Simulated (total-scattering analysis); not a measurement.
# Picking out the neighbours of Mg in liquid MgO

Liquid MgO at 4040 K, in a periodic box of 512 atoms; classical molecular dynamics, Morse and Coulomb pair potential with partial charges (Pedone, Malavasi, Menziani, Cormack and Segre, J. Phys. Chem. B 110, 11780 (2006)). The density is 1.79 g/cm³. All curves are averages over 5.2 ps. F(Q) was worked out twice from the same atoms, with all Mg as ²⁴Mg and as ²⁵Mg.

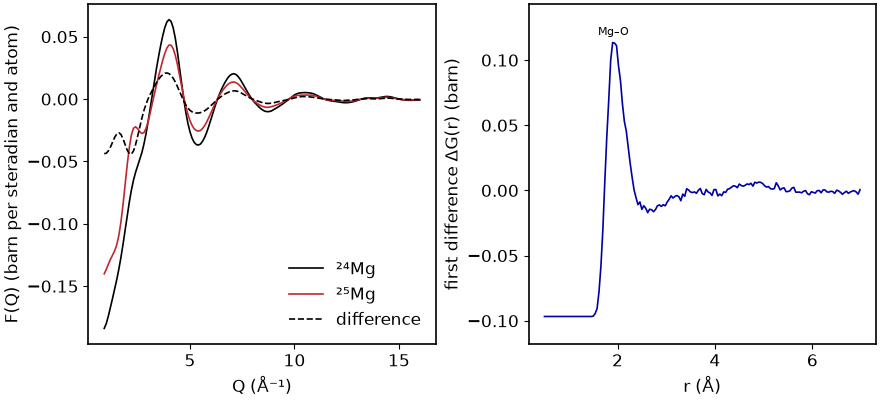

²⁴Mg scatters neutrons with a length of 5.49 fm, ²⁵Mg with 3.62 fm. All other atoms scatter as before, so in the difference of the two F(Q) every pair without Mg cancels. What is left weighs Mg–O with 56 % and Mg–Mg with 44 %. The right panel shows the same difference by distance, taken straight from the pair functions: a peak at 1.92 Å for Mg–O.

Values given without a source come from calculations.

Cost of the run (LAMMPS, dynamics of 58024 steps in all, MgO, 512 atoms): 2 min of wall time on 1 thread of Arm Neoverse V2, shared host.
